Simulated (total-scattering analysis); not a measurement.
# Who sits next to whom in glassy 80SiO₂–20Li₂O (mol %)?

Glassy 80SiO₂–20Li₂O (mol %) at 300 K, in a periodic box of 600 atoms; classical molecular dynamics, Morse and Coulomb pair potential with partial charges (Pedone, Malavasi, Menziani, Cormack and Segre, J. Phys. Chem. B 110, 11780 (2006)). The density is 3.43 g/cm³, the mean pressure 25.1 GPa. All curves are averages over 8.0 ps. How it was made: 600 atoms placed at random at 2.2 g/cm³, melted at 3500 K for 8 ps, cooled at 200 K/ps. So fast a quench leaves no time for crystals.

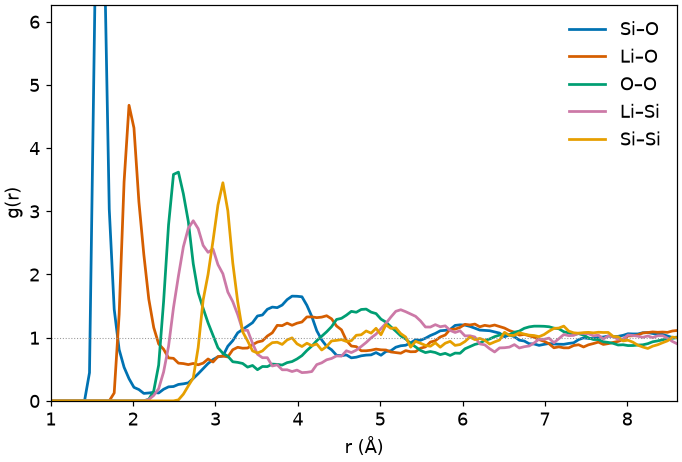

The first peak of Si–O runs out of the frame, up to g = 11. The Si–O curve has its first peak at 1.59 Å and its first minimum at 2.22 Å. Counting up to there gives 4.39 O atoms around each Si. The count from the other side follows from the composition: 4.39 × 0.265/0.598 = 1.94 Si around each O. At larger r the curves settle towards 1, since the order is only local. Li–Li is left out. O–O, Li–Si and Si–Si pairs mostly aren't bonded: their first peaks are distances between second neighbours. Where g is still large at the end of a shell, the count depends much on where that end is set.

| pair a–b | first peak (Å) | end of the first shell (Å) | g there | b around a | a around b |
| --- | --- | --- | --- | --- | --- |
| Si–O | 1.59 | 2.22 | 0.13 | 4.39 | 1.94 |
| Li–O | 1.96 | 2.72 | 0.57 | 6.24 | 1.43 |
| O–O | 2.52 | 3.52 | 0.53 | 12.24 | 12.24 |
| Li–Si | 2.75 | 4.06 | 0.47 | 8.46 | 4.36 |
| Si–Si | 3.09 | 3.54 | 0.79 | 5.36 | 5.36 |

Unless a measurement is named, the values are calculated.

Run time: 53 s on 1 thread of Arm Neoverse V2, shared host (LAMMPS, dynamics of 19597 steps in all, Li82Si159O359, 600 atoms).
